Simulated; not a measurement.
# Run report: ZnPt, field-gradient calculation

System: ZnPt (2 atoms in the cell).
Method: DFT PBE, scalar-relativistic, plane waves, PAW, no spin polarisation.

The structure derives from an entry of the Crystallography Open Database. Figures and captions count atoms from 1; the log counts them from 0 in places.

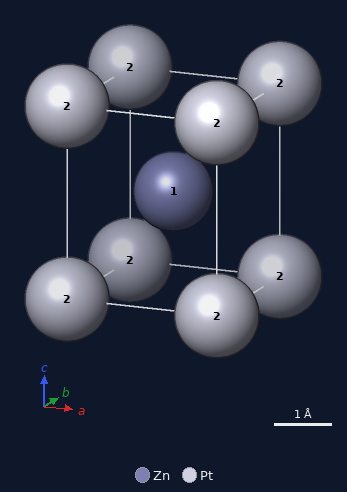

The input geometry (spheres-only view of the cell of the calculation, seen slightly off an axis; atoms are numbered from 1 in the order of the input).

Input
```yaml
crystal:
  lattice:
    - [2.8736598776, 0.0, 0.0]
    - [0.0, 2.8736598776, 0.0]
    - [0.0, 0.0, 3.5371099109]
  atoms:
    - { symbol: Zn, position: [0.5, 0.5, 0.5] }
    - { symbol: Pt, position: [0.0, 0.0, 0.0] }
basis:
  ecutwfc: 420
kpoints:
  mp_grid: { grid: [14, 14, 12] }
hamiltonian:
  xc: pbe
scf:
  occupations: { method: fermi_dirac, width: 0.15 }
output:
  forces: true
  stress: true
  eigenvalues: true
  efg: {}
checkpoint:
  read: start.run
  write: ck
  compress: false
  write_wavefunctions: false
  write_every: 100000
```

Hardware: 1 thread of Intel Xeon (Granite Rapids), 192 GiB of memory available, shared host.

Launched with:
```bash
dft run input.yaml --threads 1 --pin off --max-ram 2560MiB --backend cpu --events-out ev --progress --plain --runs-dir out
```

Log
```
Pt: output.efg is read without spin–orbit coupling, which moves field gradients at and beside such atoms by some per cent and up to a factor of two; PAW files take it under magnetization.noncollinear and magnetization.spin_orbit
Engine: dft, x86_64-unknown-linux-gnu
Pseudopotentials: kind: paw
Pseudopotential: Zn, paw, valence charge 12, recommended cutoff 420 eV (normal), Zn.paw
Pseudopotential: Pt, paw, valence charge 18, recommended cutoff 420 eV (normal), Pt.paw
Functional definition: PBE
  parameter kappa = 0.804
  parameter beta = 0.06672455060314922
  exchange = pbe_x(kappa = kappa, mu = beta*pi^2/3)
  correlation = pbe_c(beta = beta)
Crystal: 2 atoms, lattice volume = 29.209 Å³
Basis set: ecut = 420 eV, 575 PW (Γ), exchange–correlation on 40×40×48 points (8 copies of the dense FFT grid, shifted against one another)
Bands: 19, of which v1, the nominal top of the filled ones, is band 15 counted from 1 (14 counted from 0)
Symmetry: 16 space group operations
Space group: P4/mmm (ITA 123), of the structure as read, at distance tolerance 3.1e-5 Å
k-points: 252 of 2352
Non-local potential: Zn, projectors of the file, l = 0: 2, l = 1: 2, l = 2: 3, l = 3: 1
Non-local potential: Pt, projectors of the file, l = 0: 3, l = 1: 2, l = 2: 2, l = 3: 1
PAW form: soft (Blöchl's): semilocal exchange-correlation on the pseudo side does not see the compensation charge
PAW one-centre angular grid: Zn, 590 points (default); XC on 64 Gauss nodes
PAW one-centre angular grid: Pt, 590 points (default); XC on 64 Gauss nodes
Initial density: read from a saved state, or passed on in memory by an earlier SCF of this step, an earlier step, the calling program or the single point that the run made first
Initial wavefunctions: pseudopotential atomic-orbital guess
Functional: x = pbe(κ = 0.804, μ = 0.2195149727645171), c = pbe(β = 0.06672455060314922)
iter 1 solved again at ethr=3.08e-8 eV; its pass at ethr=3.10e-3 eV (dr2=9.25e-6 eV) is discarded
SCF iter   1: F=—  HF=-15843.182615 eV  |F-HF|=—  |Δ(HF+E_count)|=         —  Δρ=2.19e-7  dr2=1.32e-11  ethr=3.08e-8  ⟨swp⟩=3.0  Hψ=34427  notcnv=0
eigensolver tolerance schedule: the retry pair's looser diagonalisation over-reported the residual by 702714.11 of it (diagonalisation noise at an unbounded share of the residual, at the tolerance the schedule requests for it); recorded, not acted on — ethr = c·dr2/N_el stays at c = 1.0e-1
preconditioner: auto → none  [metal: Δε(μ)=0.015 eV  Ē_g=11.563 eV  σ=0.150 eV  W_gap=0.02  n_scr=6 (ndim 8)  ℏωp=32.2 eV  f_vac=0.000  D(μ)=0.46/eV (n_scr^D=0)]
iter 2 did not close the SCF: its close was put off for the readings that it lacked (scf_convergence_deferred on its scf_iter line)
SCF iter   2: F=-15843.182615 eV  HF=-15843.182615 eV  |F-HF|=2.18e-11  |Δ(HF+E_count)|=   1.05e-9  Δρ=1.95e-7  dr2=1.10e-11  ethr=1.00e-12  ⟨swp⟩=3.0  Hψ=10351  notcnv=0
iter 3 did not close the SCF: its close was put off for the readings that it lacked (scf_convergence_deferred on its scf_iter line)
SCF iter   3: F=-15843.182615 eV  HF=-15843.182615 eV  |F-HF|=1.82e-12  |Δ(HF+E_count)|=  5.46e-12  Δρ=9.08e-8  dr2=2.51e-12  ethr=1.00e-12  ⟨swp⟩=1.0  Hψ=4788  notcnv=0
iter 4 did not close the SCF: its close was put off for the readings that it lacked (scf_convergence_deferred on its scf_iter line)
SCF iter   4: F=-15843.182615 eV  HF=-15843.182615 eV  |F-HF|=1.82e-12  |Δ(HF+E_count)|=  9.09e-12  Δρ=6.11e-8  dr2=1.08e-12  ethr=1.00e-12  ⟨swp⟩=1.0  Hψ=4788  notcnv=0
iter 5 did not close the SCF: its close was put off for the readings that it lacked (scf_convergence_deferred on its scf_iter line)
SCF iter   5: F=-15843.182615 eV  HF=-15843.182615 eV  |F-HF|=5.46e-12  |Δ(HF+E_count)|=  7.28e-12  Δρ=3.87e-8  dr2=4.13e-13  ethr=1.00e-12  ⟨swp⟩=1.0  Hψ=4788  notcnv=0
SCF iter   6: F=-15843.182615 eV  HF=-15843.182615 eV  |F-HF|=1.82e-12  |Δ(HF+E_count)|=  3.64e-12  Δρ=2.95e-8  dr2=2.38e-13  ethr=1.00e-12  ⟨swp⟩=1.0  Hψ=10584  notcnv=0
SCF 1 converged in 6 iterations: F = -15843.182615 eV  dr2 = 2.38e-13
  greatest PAW one-centre occupation: 1.000 electrons in one spin orbital (limit 2), on the Pt atom at site 1 (counted from 0), in its partial waves of l = 0
```

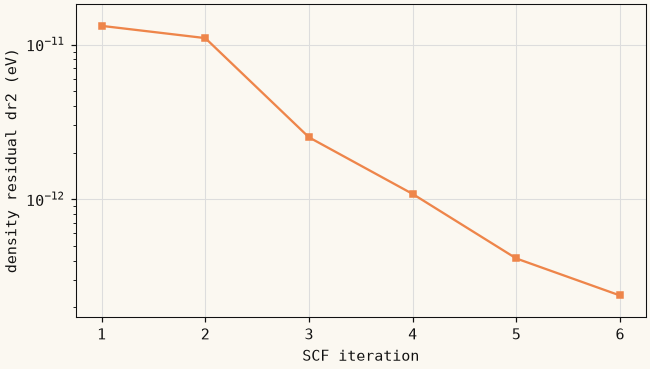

Convergence of the self-consistent field: density residual dr2 against the SCF iteration. The residual falls at every step.

```
SCF converged after 6 iterations
Free energy (F): -15843.182615 eV
Harris-Foulkes:  -15843.182615 eV  (|F-HF|=1.82e-12)
Internal energy: -15843.147958 eV  (E = F + TS)
E sigma→0 (E₀):  -15843.165286 eV
Entropy (-TS):   -0.034657 eV (-17.328 meV/atom)
Fermi energy:    17.602356 eV
--- Per-component energies (eV) ---
  E_band       = -94.864434
  E_kinetic    = 770.175370
  E_local      = -3032.174593  (includes V_loc(G=0)·N_el)
  E_nonlocal   = 812.536263
  E_hartree    = 1197.296894
  E_xc         = -399.974927
  E_vxc        = -356.168865  (∫ρ·V_xc dr)
  E_paw        = -11280.945740  (= ΣΔE_a)
  E_vpaw       = -683.826241  (= ΣTr[D̂ρ^β])
  E_aug_tail   = -0.000156  (compensation charges beyond the density's cutoff)
  E_ewald      = -3910.061070
  E_smearing   = -0.034657  (= −TS)
  E_closure    = 0.000000  (closes the sum)
  Σ components = -15843.182615   (vs F -15843.182615, Δ=0.00e0)
--- Forces (eV/Å), atoms counted from 1 ---
  atom   1  Zn     0.00000000    -0.00000000     0.00000000
  atom   2  Pt    -0.00000000     0.00000000     0.00000000
  max |Σ_I F_I| component: 1.58e-30 eV/Å
--- Stress (GPa, compression-positive) ---
       -0.000143       0.000000       0.000000
        0.000000      -0.000143       0.000000
        0.000000       0.000000       0.000014
  P = ⅓ Tr σ = -0.0001 GPa (-0.001 kbar)
--- PAW observables at the nuclei: V_zz in 10²¹ V/m², potentials from the cell's mean, atoms counted from 1 ---
  atom   1  Zn V_zz =    -2.230428   η = 0.0000   by run symmetry: allowed
            electrostatic potential = -3955.131461 V   contact ρ = none
  atom   2  Pt V_zz =   +15.264140   η = 0.0000   by run symmetry: allowed
            electrostatic potential = -16122.480808 V   contact ρ = none
--- Band table (eV; the first three rows and the last of 252) ---
  k-point 0: bands = ["-80.5902", "-34.8218", "-34.7568", "-34.7568", "7.3756", "9.9778", "10.0184", "10.7379", "10.7379", "10.9557", "13.0914", "13.6822", "16.1130", "16.1130", "16.6743", "20.0017", "25.9800", "25.9800", "26.2559"]
  k-point 1: bands = ["-80.5901", "-34.8228", "-34.7567", "-34.7567", "7.4759", "10.0012", "10.0352", "10.7443", "10.7443", "10.9585", "13.0724", "13.6476", "16.0492", "16.0492", "16.6699", "19.4703", "26.1737", "26.1737", "26.9573"]
  k-point 2: bands = ["-80.5901", "-34.8255", "-34.7566", "-34.7566", "7.7725", "10.0658", "10.0822", "10.7621", "10.7621", "10.9662", "13.0195", "13.5261", "15.8805", "15.8805", "16.6580", "18.3419", "26.7308", "26.7308", "28.6051"]
  k-point 251: bands = ["-80.5768", "-34.9097", "-34.9097", "-34.8038", "10.2822", "10.4731", "10.4731", "11.0291", "11.2227", "12.0688", "12.6363", "12.6363", "16.3208", "17.7943", "20.3154", "22.7099", "22.7099", "23.1035", "24.4958"]
```

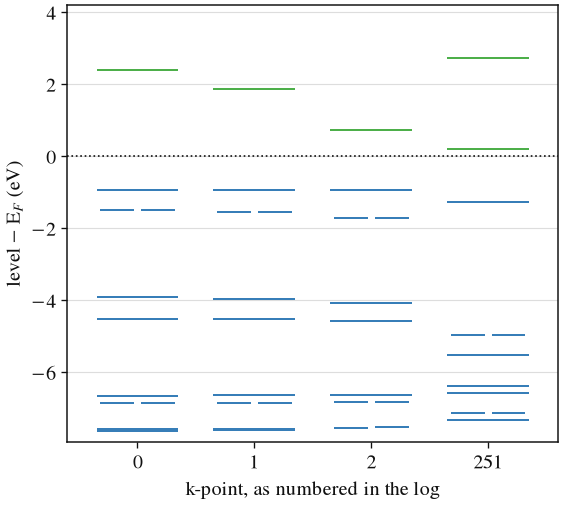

Kohn–Sham levels near the Fermi level (dotted) at the few k-points that the log prints; levels within 0.02 eV of each other stand side by side. The system is metallic on the full mesh.

Summary

| quantity | value |
| --- | --- |
| outcome | converged |
| space group (tolerance 0.01 Å) | P4/mmm (123) |
| electrons treated | 30 |
| free energy | −15843.1826 eV |
| Fermi energy | 17.602 eV |
| gap on the k-point mesh | none (metallic) |
| pressure | 0.00 GPa |
| field gradient V_zz (10²¹ V/m²) | Zn −2.23, Pt 15.26 |
| largest force (length of the vector) | under 0.001 eV/Å |
| wall time | 4 s |
| peak memory | 0.52 GiB |

Results for this metal are sensitive to the k-point mesh. The program warns: the field gradients leave out spin–orbit coupling. Spin–orbit coupling is left out, which matters for Pt.
